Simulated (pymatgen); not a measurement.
# NaSbF₄ seen with X-rays and with neutrons

NaSbF₄ in the monoclinic space group P2₁/c; a = 8.060 Å, b = 5.520 Å, c = 8.560 Å and β = 94.1°. The two patterns below are simulations from the same structure, for Cu Kα radiation (1.5418 Å) and neutrons of 1.5402 Å (without magnetic scattering). The axis d doesn’t depend on the wavelength, so lines of the same planes stand at the same place.

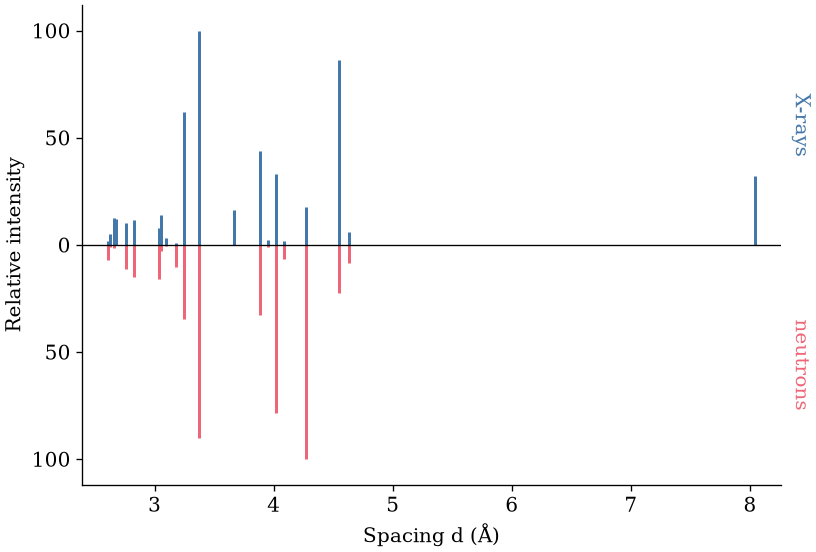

In the range that both cover, (012) (d = 3.377 Å) is the strongest line with X-rays and (002) (d = 4.269 Å) with neutrons. (002) goes from 18 % with X-rays to 100 % with neutrons. (110) goes from 86 % with X-rays to 22 % with neutrons. X-rays scatter from electrons, so Sb with 51 of them outweighs F with 9, and the atoms' scattering falls off towards small d. Neutrons scatter from nuclei, without such a fall-off, and with scattering lengths that have nothing to do with the number of electrons: 5.6 fm for Sb, 3.6 fm for Na and 5.7 fm for F. Both patterns are scaled to their strongest line in the range shown; lines under about 0.5 % are missing.

Run times and hardware (pymatgen, NaSbF4), all on 1 thread of Arm Neoverse N1, shared host:

| run | wall time |
| --- | --- |
| X-ray powder pattern | 2.1 s |
| neutron powder pattern | 2.3 s |
